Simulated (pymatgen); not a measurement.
# FePO₄: X-ray powder diffraction

FePO₄ is orthorhombic, space group Cmcm (No. 63). What is shown is a simulation from the crystal structure: Cu Kα₁ radiation (1.5406 Å), from 5° to 65°, kinematic theory, B factors of 1.5 to 1.7 Å². Lines under 1 % of the strongest are left out.

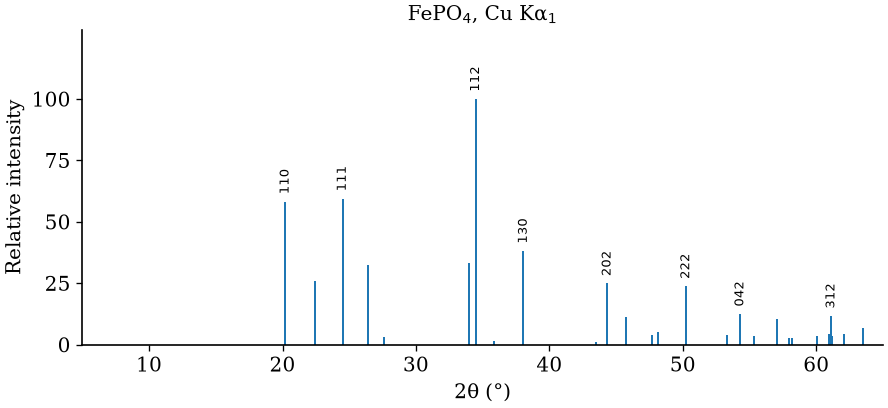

## Read from the plot

1. What d belongs to the highest line, at 2θ = 34.48°?
2. Where would the line at 38.06° stand with Co Kα radiation (1.79026 Å)?

## Answers

1. d = λ / (2 sin θ) = 1.5406 / (2 × sin 17.240°) = 2.599 Å; the planes are (112).
2. The spacing stays at 2.362 Å, so sin θ = 1.79026 / (2 × 2.362) = 0.3790 and 2θ = 44.5°.

Measured cost: 1.2 s on 1 thread of Arm Neoverse V2, shared host (pymatgen, X-ray powder pattern, FePO4).
